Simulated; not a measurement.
# Bilayer TiI₂ as photoemission might map it

Two sheets of TiI₂, cut from the crystal (space group P3̄m1), with relaxed atoms (a = 3.860 Å in the plane). On the left, the states along lines of the zone; on the right, cuts at fixed wave vector, each scaled to its own maximum. Calculated with the r²SCAN functional (a plane-wave cutoff of 500 eV and 12 × 12 × 1 k-points). Zero is the Fermi level.

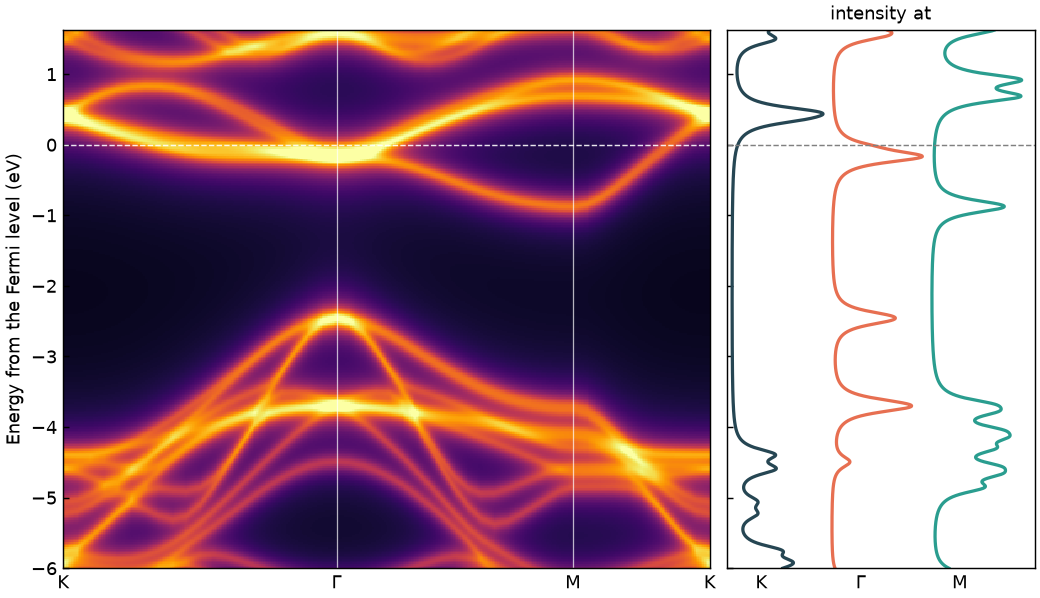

## Read from the plot

1. At which energies does the curve at M peak, counting down from zero?
2. Is this a metal or does it have a gap?

## Answers

1. At −0.87 and −3.74 eV (and deeper ones).
2. Bands cross the Fermi level on this path, so the sheet is a metal in this calculation.

For this picture levels are drawn 200 meV wide (full width at half height), and joined by number between the computed points, so a crossing can look like a narrow gap; bright means much weight. Intensities here are pure spectral weight; light polarisation and matrix elements would change them. Photoemission itself sees only the part below zero. Whether TiI₂ takes this crystal structure at room conditions isn't tested here. The run leaves spins out, which could split the bands at the Fermi level. The run has no spin–orbit coupling, which matters for I.

Measured cost: 22 s on 4 threads of AMD EPYC 7R43 (Zen 3), shared host (SCF, states at listed k-points, fields at the nuclei and DOS, r2SCAN, TiI2, 6 atoms, k-mesh 12×12×1, cutoff 500 eV).
